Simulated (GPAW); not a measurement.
# Bands of TiSi₂ along high-symmetry lines

TiSi₂ (space group Cmcm, No. 63), with a = 3.530 Å, b = 13.519 Å and c = 3.565 Å. The bands below were computed with LDA in GPAW (a plane-wave cutoff of 420 eV and 10 × 10 × 10 k-points). Dots are the computed points. Zero is the Fermi level.

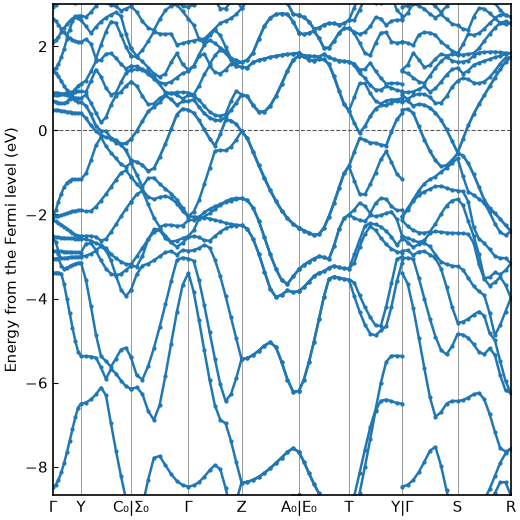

Two bands cross the Fermi level on these lines, so there is no gap. The lowest of them runs from −2.49 eV between E₀ and T (about 30 % of the way from E₀) to 0.52 eV between Γ and Σ₀ (about 10 % of the way from Γ). Another, higher up, runs from −0.53 eV at S to 1.77 eV at A₀. The run says nothing on whether this crystal structure is the stable one.

The run (GPAW, SCF and bands, LDA, TiSi2, 6 atoms, k-mesh 10×10×10, cutoff 420 eV, dense mesh 14×14×14) took 4.9 min on 4 MPI ranks of Intel Xeon at 2.60GHz (Ice Lake), shared host.
